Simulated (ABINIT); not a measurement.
# MgO (P6_3mc): G0W0 with ABINIT, start to end, part 2 of 3

Wanted: ground state, empty states, screening and self-energy for MgO (P6_3mc).

ABINIT 10.8.3; LDA and many-body steps on it, plane waves. Known limits of the many-body steps: not at the basis limit; coarse k mesh.

So far. Step 2 (Ground state): The gap is direct, at Γ.

**3. Bands along the symmetry lines**

Level of this step: DFT, LDA, plane waves, norm-conserving pseudopotentials (ABINIT).

The cheap functional maps the bands first; the places of the edges decide which points the dearer methods must see.

Input file run.abi:

```
acell 3*1.0 Angstrom
rprim 
  3.307786986490 0.000000000027 0.000000000000
  -1.653893493269 2.864627560595 0.000000000000
  0.000000000000 0.000000000000 4.982881670000
ntypat 2
znucl 12 8
natom 4
typat 1 1 2 2
xred 
  0.333333333333 0.666666666667 0.002159740000
  0.666666666667 0.333333333333 0.502159740000
  0.333333333333 0.666666666667 0.402440260000
  0.666666666667 0.333333333333 0.902440260000
pp_dirpath "pseudos"
pseudos "Mg.upf, O.upf"
ecut 38
iscf -2
irdden 1
kptopt 0
nkpt 75
kpt 
  0.00000000 0.00000000 0.00000000
  0.06250000 0.00000000 0.00000000
  0.12500000 0.00000000 0.00000000
  0.18750000 0.00000000 0.00000000
  0.25000000 0.00000000 0.00000000
  0.31250000 0.00000000 0.00000000
  0.37500000 0.00000000 0.00000000
  0.43750000 0.00000000 0.00000000
  0.50000000 0.00000000 0.00000000
  0.47916667 0.04166667 0.00000000
  0.45833333 0.08333333 0.00000000
  0.43750000 0.12500000 0.00000000
  0.41666666 0.16666666 0.00000000
  0.39583333 0.20833333 0.00000000
  0.37500000 0.25000000 0.00000000
  0.35416666 0.29166666 0.00000000
  0.33333333 0.33333333 0.00000000
  0.29166666 0.29166666 0.00000000
  0.25000000 0.25000000 0.00000000
  0.20833333 0.20833333 0.00000000
  0.16666666 0.16666666 0.00000000
  0.12500000 0.12500000 0.00000000
  0.08333333 0.08333333 0.00000000
  0.04166667 0.04166667 0.00000000
  0.00000000 0.00000000 0.00000000
  0.00000000 0.00000000 0.06250000
  0.00000000 0.00000000 0.12500000
  0.00000000 0.00000000 0.18750000
  0.00000000 0.00000000 0.25000000
  0.00000000 0.00000000 0.31250000
  0.00000000 0.00000000 0.37500000
  0.00000000 0.00000000 0.43750000
  0.00000000 0.00000000 0.50000000
  0.06250000 0.00000000 0.50000000
  0.12500000 0.00000000 0.50000000
  0.18750000 0.00000000 0.50000000
  0.25000000 0.00000000 0.50000000
  0.31250000 0.00000000 0.50000000
  0.37500000 0.00000000 0.50000000
  0.43750000 0.00000000 0.50000000
  0.50000000 0.00000000 0.50000000
  0.47916667 0.04166667 0.50000000
  0.45833333 0.08333333 0.50000000
  0.43750000 0.12500000 0.50000000
  0.41666666 0.16666666 0.50000000
  0.39583333 0.20833333 0.50000000
  0.37500000 0.25000000 0.50000000
  0.35416666 0.29166666 0.50000000
  0.33333333 0.33333333 0.50000000
  0.29166666 0.29166666 0.50000000
  0.25000000 0.25000000 0.50000000
  0.20833333 0.20833333 0.50000000
  0.16666666 0.16666666 0.50000000
  0.12500000 0.12500000 0.50000000
  0.08333333 0.08333333 0.50000000
  0.04166667 0.04166667 0.50000000
  0.00000000 0.00000000 0.50000000
  0.50000000 0.00000000 0.50000000
  0.50000000 0.00000000 0.43750000
  0.50000000 0.00000000 0.37500000
  0.50000000 0.00000000 0.31250000
  0.50000000 0.00000000 0.25000000
  0.50000000 0.00000000 0.18750000
  0.50000000 0.00000000 0.12500000
  0.50000000 0.00000000 0.06250000
  0.50000000 -0.00000000 0.00000000
  0.33333333 0.33333333 0.50000000
  0.33333333 0.33333333 0.43750000
  0.33333333 0.33333333 0.37500000
  0.33333333 0.33333333 0.31250000
  0.33333333 0.33333333 0.25000000
  0.33333333 0.33333333 0.18750000
  0.33333333 0.33333333 0.12500000
  0.33333333 0.33333333 0.06250000
  0.33333333 0.33333333 0.00000000
istwfk *1
nband 27
nbdbuf 6
tolwfr 1e-07
nstep 50
prtwf 0
prtvol 0
indata_prefix "in"
outdata_prefix "out"
tmpdata_prefix "tmp"
```

Command:

```sh
$ OMP_NUM_THREADS=1 mpirun -n 8 abinit run.abi > log
```

Numbers of over 12 decimals in the logs are rounded to 6 here.

The log of the run:

```text
.Version 10.8.3 of ABINIT. v10.8.2 released Aug 2026.

 Symmetries : space group P6_3 m c (#186); Bravais hP (primitive hexag.)
[... echo of the input left out ...]
== DATASET  1 ==================================================================
-   mpi_nproc: 8, omp_nthreads: 1 (-1 if OMP is not activated)

--- !DatasetInfo
iteration_state: {dtset: 1, }
dimensions: {natom: 4, nkpt: 75, mband: 27, nsppol: 1, nspinor: 1, nspden: 1, mpw: 3594, }
cutoff_energies: {ecut:  38.0, pawecutdg:  -1.0, }
electrons: {nelect:   3.20000000E+01, charge:   0.00000000E+00, occopt:   1.00000000E+00, tsmear:   1.00000000E-02, }

 Real(R)+Recip(G) space primitive vectors, cartesian coordinates (Bohr,Bohr^-1):
 R(1)=  6.2508115  0.0000000  0.0000000  G(1)=  0.1599792  0.0923641  0.0000000
 R(2)= -3.1254057  5.4133615  0.0000000  G(2)=  0.0000000  0.1847281  0.0000000
 R(3)=  0.0000000  0.0000000  9.4162817  G(3)=  0.0000000  0.0000000  0.1061990
 Unit cell volume ucvol=  3.1862722E+02 bohr^3
 Angles (23,13,12)=  9.00000000E+01  9.00000000E+01  1.20000000E+02 degrees

 getcut: wavevector=  0.0000  0.0000  0.0000  ngfft=  36  36  54
         ecut(hartree)=     38.000   => boxcut(ratio)=   2.06660

--- Pseudopotential description ------------------------------------------------
- Mg Generated using ONCVPSP code by D. R. Hamann
- 12.00000  10.00000  180309                  znucl, zion, pspdat
12 -1012 1 -1 1510                            pspcod,pspxc,lmax,lloc,mmax
     nproj     2     2     0
  pspatm : epsatm=    9.23542517
         --- l  ekb(1:nproj) -->
             0    2.239033   -0.828749
             1   -6.545315   -2.523783
 pspatm: atomic psp has been read  and splines computed

- O Generated using ONCVPSP code by D. R. Hamann
-  8.00000   6.00000  201201                  znucl, zion, pspdat
12 -1012 2 -1 926                             pspcod,pspxc,lmax,lloc,mmax
     nproj     2     2     1
  pspatm : epsatm=    6.27558587
         --- l  ekb(1:nproj) -->
             0    6.026028    0.816167
[...]
2   -1.033686
 pspatm: atomic psp has been read  and splines computed

--------------------------------------------------------------------------------

================================================================================
 prteigrs : about to open file out_EIG
 Non-SCF case, kpt    1 (  0.00000  0.00000  0.00000), residuals and eigenvalues=
  9.10E-08  7.87E-08  8.83E-09  3.23E-08  8.89E-09  5.60E-08  1.13E-08  3.69E-08
  7.84E-08  2.51E-08  1.11E-08  2.60E-08  4.35E-08  1.10E-08  4.75E-08  3.28E-08
  3.87E-08  3.53E-08  8.27E-08  1.74E-08  2.85E-08  5.73E-08  4.07E-08  6.02E-07
[...]
-2.5396E+00 -2.5394E+00 -1.3452E+00 -1.3434E+00 -1.3431E+00 -1.3431E+00
 -1.3427E+00 -1.3427E+00 -5.1235E-01 -4.8025E-01 -4.9235E-02  4.3958E-02
  4.3958E-02  5.6670E-02  5.6670E-02  7.3064E-02  1.9725E-01  3.7936E-01
[...]
Non-SCF case, kpt    3 (  0.12500  0.00000  0.00000), residuals and eigenvalues=
[...]
Non-SCF case, kpt   74 (  0.33333  0.33333  0.06250), residuals and eigenvalues=
[...]
Non-SCF case, kpt   75 (  0.33333  0.33333  0.00000), residuals and eigenvalues=
[...]
-4.8321E-05  2.4929E-02  2.7632E-02  2.7633E-02  3.7140E-01  3.7434E-01
  4.3915E-01  4.3915E-01  5.4861E-01  5.4861E-01  5.4944E-01  6.8507E-01
[...]
--- !ResultsGS
iteration_state: {dtset: 1, }
comment   : Summary of ground state results
lattice_vectors:
- [  6.2508115,   0.0000000,   0.0000000, ]
- [ -3.1254057,   5.4133615,   0.0000000, ]
- [  0.0000000,   0.0000000,   9.4162817, ]
lattice_lengths: [   6.25081,    6.25081,    9.41628, ]
lattice_angles: [ 90.000,  90.000, 120.000, ] # degrees, (23, 13, 12)
lattice_volume:   3.1862722E+02
convergence: {deltae:  0.000E+00, res2:  0.000E+00, residm:  9.971E-08, diffor:  0.000E+00, }
etotal    :  -1.51813250E+02
entropy   :   0.00000000E+00
fermie    :   7.30644150E-02
cartesian_stress_tensor: null
pressure_GPa: null
xred      :
- [  3.3333E-01,   6.6667E-01,   2.1597E-03, Mg]
- [  6.6667E-01,   3.3333E-01,   5.0216E-01, Mg]
- [  3.3333E-01,   6.6667E-01,   4.0244E-01,  O]
- [  6.6667E-01,   3.3333E-01,   9.0244E-01,  O]
cartesian_forces: null
force_length_stats: {min: null, max: null, mean: null, }

 Integrated electronic density in atomic spheres:
 ------------------------------------------------
 Atom  Sphere_radius  Integrated_density
[...]
================================================================================

 ----iterations are completed or convergence reached----

 Mean square residual over all n,k,spin=   39.725E-09; max=  99.706E-09
 reduced coordinates (array xred) for    4 atoms
[...]
cartesian coordinates (angstrom) at end:
    1     -1.6e-11     1.909752     0.010762
    2      1.653893     0.954876     2.502203
    3     -1.6e-11     1.909752     2.005312
    4      1.653893     0.954876     4.496753
 length scales=  1.889726125908  1.889726125908  1.889726125908 bohr
              =  1.000000000000  1.000000000000  1.000000000000 angstroms
 prteigrs : about to open file out_EIG
 Eigenvalues (hartree) for nkpt=  75  k points:
 kpt#   1, nband= 27, wtk=  1.00000, kpt=  0.0000  0.0000  0.0000 (reduced coord)
[...]
kpt#   2, nband= 27, wtk=  1.00000, kpt=  0.0625  0.0000  0.0000 (reduced coord)
[...]
kpt#   3, nband= 27, wtk=  1.00000, kpt=  0.1250  0.0000  0.0000 (reduced coord)
[...]
kpt#  74, nband= 27, wtk=  1.00000, kpt=  0.3333  0.3333  0.0625 (reduced coord)
[...]
0.68710    0.84129    0.90503
 kpt#  75, nband= 27, wtk=  1.00000, kpt=  0.3333  0.3333  0.0000 (reduced coord)
[...]
-0.47967   -0.47967   -0.03036   -0.00005   -0.00005    0.02493    0.02763    0.02763
   0.37140    0.37434    0.43915    0.43915    0.54861    0.54861    0.54944    0.68507
   0.68507    0.84708    0.90856

== END DATASET(S) ==============================================================
================================================================================

 -outvars: echo values of variables after computation  --------
            nband          27
             nkpt          75
          spgroup         186
 [... the other variables as echoed above ...]

 Calculation completed.
```

The job ended after 9.4 s (8 MPI ranks of Arm Neoverse V2, shared host; peak memory 0.59 GiB; 75 s of CPU time).

This step gave:

| Quantity | Value |
| --- | --- |
| gap | 3.379 eV |
| k of the valence top | 0, 0, 0 |
| k of the conduction bottom | 0, 0, 0 |
| least direct gap | 3.379 eV |

The gap is 3.379 eV, as in the run before at this level.

Electronic bands along the path, in eV, zero at the top of the highest filled band:

| point | band 13 | band 14 | band 15 | band 16 | band 17 | band 18 | band 19 | band 20 |
| --- | --- | --- | --- | --- | --- | --- | --- | --- |
| Γ | -0.79 | -0.45 | -0.45 | 0.00 | 3.38 | 8.33 | 10.16 | 13.87 |
| M | -1.79 | -1.33 | -0.85 | -0.52 | 7.60 | 7.93 | 9.06 | 10.56 |
| K | -1.99 | -1.31 | -1.24 | -1.24 | 8.12 | 8.20 | 9.96 | 9.96 |
| Γ | -0.79 | -0.45 | -0.45 | 0.00 | 3.38 | 8.33 | 10.16 | 13.87 |
| A | -0.62 | -0.62 | -0.62 | -0.62 | 5.87 | 5.87 | 12.99 | 12.99 |
| L | -0.95 | -0.95 | -0.73 | -0.73 | 7.21 | 7.21 | 10.62 | 10.62 |
| H | -2.15 | -2.15 | -0.39 | -0.39 | 8.31 | 8.31 | 9.75 | 9.75 |
| A | -0.62 | -0.62 | -0.62 | -0.62 | 5.87 | 5.87 | 12.99 | 12.99 |
| jump to L | -0.95 | -0.95 | -0.73 | -0.73 | 7.21 | 7.21 | 10.62 | 10.62 |
| M | -1.79 | -1.33 | -0.85 | -0.52 | 7.60 | 7.93 | 9.06 | 10.56 |
| jump to H | -2.15 | -2.15 | -0.39 | -0.39 | 8.31 | 8.31 | 9.75 | 9.75 |
| K | -1.99 | -1.31 | -1.24 | -1.24 | 8.12 | 8.20 | 9.96 | 9.96 |

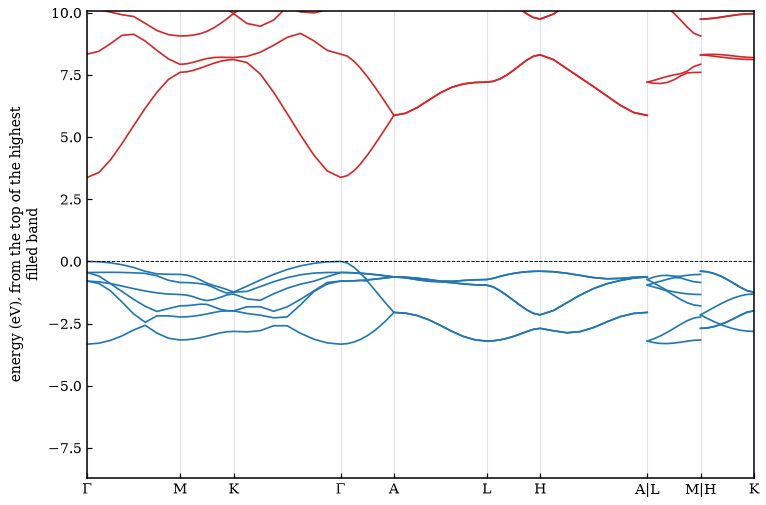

Electronic bands along the path; lines of filled and empty bands in two colours.

**4. Empty states on the mesh, 3×3×4 mesh, 251 bands**

The sums over transitions need many empty states on a uniform mesh; this step solves for them.

Input file run.abi:

```
acell 3*1.0 Angstrom
rprim 
  3.307786986490 0.000000000027 0.000000000000
  -1.653893493269 2.864627560595 0.000000000000
  0.000000000000 0.000000000000 4.982881670000
ntypat 2
znucl 12 8
natom 4
typat 1 1 2 2
xred 
  0.333333333333 0.666666666667 0.002159740000
  0.666666666667 0.333333333333 0.502159740000
  0.333333333333 0.666666666667 0.402440260000
  0.666666666667 0.333333333333 0.902440260000
pp_dirpath "pseudos"
pseudos "Mg.upf, O.upf"
ecut 38
ngkpt 3 3 4
nshiftk 1
shiftk 0 0 0
kptopt 1
chksymbreak 0
irdden 1
istwfk *1
nband 251
prtvol 0
optdriver 6
gwr_task "HDIAGO"
paral_kgb 0
occopt 1
indata_prefix "in"
outdata_prefix "out"
tmpdata_prefix "tmp"
```

The log of the run:

```text
[banner, memory and clock lines left out]
.Version 10.8.3 of ABINIT. v10.8.2 released Aug 2026.

 Symmetries : space group P6_3 m c (#186); Bravais hP (primitive hexag.)
[... echo of the input left out ...]
== DATASET  1 ==================================================================
-   mpi_nproc: 8, omp_nthreads: 1 (-1 if OMP is not activated)

--- !DatasetInfo
iteration_state: {dtset: 1, }
dimensions: {natom: 4, nkpt: 9, mband: 251, nsppol: 1, nspinor: 1, nspden: 1, mpw: 3588, }
cutoff_energies: {ecut:  38.0, pawecutdg:  -1.0, }
electrons: {nelect:   3.20000000E+01, charge:   0.00000000E+00, occopt:   1.00000000E+00, tsmear:   1.00000000E-02, }

.Using double precision arithmetic; gwpc =  8

- Reading GS density from: in_DEN

--- Pseudopotential description ------------------------------------------------
- Mg Generated using ONCVPSP code by D. R. Hamann
- 12.00000  10.00000  180309                  znucl, zion, pspdat
12 -1012 1 -1 1510                            pspcod,pspxc,lmax,lloc,mmax
     nproj     2     2     0
  pspatm : epsatm=    9.23542517
         --- l  ekb(1:nproj) -->
             0    2.239033   -0.828749
             1   -6.545315   -2.523783
 pspatm: atomic psp has been read  and splines computed

- O Generated using ONCVPSP code by D. R. Hamann
-  8.00000   6.00000  201201                  znucl, zion, pspdat
12 -1012 2 -1 926                             pspcod,pspxc,lmax,lloc,mmax
     nproj     2     2     1
  pspatm : epsatm=    6.27558587
         --- l  ekb(1:nproj) -->
             0    6.026028    0.816167
             1   -4.798959   -1.172522
             2   -1.033686
 pspatm: atomic psp has been read  and splines computed

   9.92704707E+02                                ecore*ucvol(ha*bohr**3)

 Total charge density [el/Bohr^3]
)     Maximum=    3.3707E+00  at reduced coord.    0.7222    0.3889    0.5185
)     Minimum=    3.4395E-03  at reduced coord.    0.0000    0.0000    0.1667
   Integrated=    3.2000E+01

 === KS gaps after direct diagonalization ===
 Direct band gap semiconductor
 Fundamental gap:     3.379 (eV)
   VBM:     1.988 (eV) at k: [ 0.0000E+00,  0.0000E+00,  0.0000E+00]
   CBM:     5.367 (eV) at k: [ 0.0000E+00,  0.0000E+00,  0.0000E+00]
 Direct gap:         3.379 (eV) at k: [ 0.0000E+00,  0.0000E+00,  0.0000E+00]

== END DATASET(S) ==============================================================

 -outvars: echo values of variables after computation  --------
           etotal      0.0000000000E+00
            nband         251
             nkpt           9
          spgroup         186
 [... the other variables as echoed above ...]

 Calculation completed.
```

The job ended after 52 s (8 MPI ranks; peak memory 5.9 GiB).

This step gave:

```
gap                                                           : 3.379 eV
k of the valence top                                          : 0, 0, 0
k of the conduction bottom                                    : 0, 0, 0
least direct gap                                              : 3.379 eV
k points computed                                             : 9
lowest point of the top converged band, above the valence top : 154.3283 eV
```

On this mesh the gap is 3.379 eV.

**5. Screening, 3×3×4 mesh, 243 bands, screening to 244.9 eV**

The RPA dielectric matrix is built and inverted for each q.

This step: RPA screening on LDA, plane waves, norm-conserving pseudopotentials.

Edit run.abi of step 4 so:

```diff
@@ -22,10 +22,11 @@
 chksymbreak 0
-irdden 1
 istwfk *1
-nband 251
-prtvol 0
-optdriver 6
-gwr_task "HDIAGO"
-paral_kgb 0
 occopt 1
+irdwfk 1
+optdriver 3
+nband 243
+ecuteps 9
+inclvkb 2
+awtr 1
+symchi 1
 indata_prefix "in"
```

The log of the run:

```text
.Version 10.8.3 of ABINIT. v10.8.2 released Aug 2026.

 Symmetries : space group P6_3 m c (#186); Bravais hP (primitive hexag.)
[... echo of the input left out ...]
== DATASET  1 ==================================================================
-   mpi_nproc: 8, omp_nthreads: 1 (-1 if OMP is not activated)

--- !DatasetInfo
iteration_state: {dtset: 1, }
dimensions: {natom: 4, nkpt: 9, mband: 243, nsppol: 1, nspinor: 1, nspden: 1, mpw: 3588, }
cutoff_energies: {ecut:  38.0, pawecutdg:  -1.0, }
electrons: {nelect:   3.20000000E+01, charge:   0.00000000E+00, occopt:   1.00000000E+00, tsmear:   1.00000000E-02, }

 SCREENING: Calculation of the susceptibility and dielectric matrices

 Based on a program developped by R.W. Godby, V. Olevano, G. Onida, and L. Reining.
 Incorporated in ABINIT by V. Olevano, G.-M. Rignanese, and M. Torrent.
.Using double precision arithmetic ; gwpc =  8

[... cell and pseudopotentials left out ...]
--------------------------------------------------------------------------------

 ==== K-mesh for the wavefunctions ====
 Number of points in the irreducible wedge :     9
[... list of points left out ...]
 Together with 12 symmetry operations and time-reversal symmetry
 yields    36 points in the full Brillouin Zone.

 ==== Q-mesh for the screening function ====
 Number of points in the irreducible wedge :     9
[... list of points left out ...]
 Together with 12 symmetry operations and time-reversal symmetry
 yields    36 points in the full Brillouin Zone.

 setmesh: FFT mesh size selected  =    24x   24x   40
          total number of points  =        23040

 vcoul_init : cutoff-mode = AUXILIARY_FUNCTION
 q-points for optical limit:   1
     1)      0.000010    0.000020    0.000030

- screening: taking advantage of time-reversal symmetry
- Maximum band index for partially occupied states nbvw = 16
- Remaining bands to be divided among processors   nbcw = 227
- Number of bands treated by each node ~28

 Number of electrons calculated from density =   32.0000; Expected =   32.0000
 average of density, n =  0.100431
 r_s =    1.3346
 omega_plasma =   30.5696 [eV]

 calculating chi0 at frequencies [eV] :
  1    0.000000E+00    0.000000E+00
  2    0.000000E+00    3.056956E+01

--------------------------------------------------------------------------------
  q-point number  1        q = ( 0.000000, 0.000000, 0.000000) [r.l.u.]
--------------------------------------------------------------------------------
[... chi0 elements left out ...]
 For q-point:  0.000010 0.000020 0.000030
  dielectric constant =   3.0819
  dielectric constant without local fields =   3.3361

  Average fulfillment of the sum rule on Im[epsilon] for q-point    1 :     77.94  [%]
[... wings left out ...]
  q-point number  2        q = ( 0.333333, 0.000000, 0.000000) [r.l.u.]
--------------------------------------------------------------------------------
[... chi0 elements left out ...]
  Average fulfillment of the sum rule on Im[epsilon] for q-point    2 :     81.90  [%]

 [... 7 further q-points ...]
```

Run time: 51 s. Hardware: 8 MPI ranks; peak memory 2 GiB; 6.8 min of CPU time.

This step gave:

```
ε∞ with local fields, on this mesh, along the program's q direction : 3.082
the same without local fields                                       : 3.336
plasma frequency                                                    : 30.57 eV
plane waves in the screening matrix                                 : 439
```

Local fields lower ε∞ by 8 %. On a Γ-centred mesh this coarse the value itself is usually too large, while a short band sum pulls it down.

(Continued in part 3 of 3.)

[Paths, hosts, dates, memory and timing lines, banners, echoed tables and standing remarks are left out of the program output.]

[Logs are printed without paths, hosts, clocks, repeated set-up lines and the standing remarks that a program may print on its own settings, such as how far it seeks lower states.]

[Runs of the session that timed out or met a known fault of the program may be left out.]

[Hosts, paths, dates, database ids (printed as entryN), source tags and the programs' standing remarks are cut or masked in the printed files.]

[G0W0 gaps are taken among the corrected bands and points alone; a level outside them can change the order at an edge.]

[Where the unnamed code stands beside ABINIT at settings called matched, ABINIT's density can come from a denser mesh and the files from another edition; pairs whose starting gaps differed by over 0.03 eV were left out, so agreement reads better than it is.]
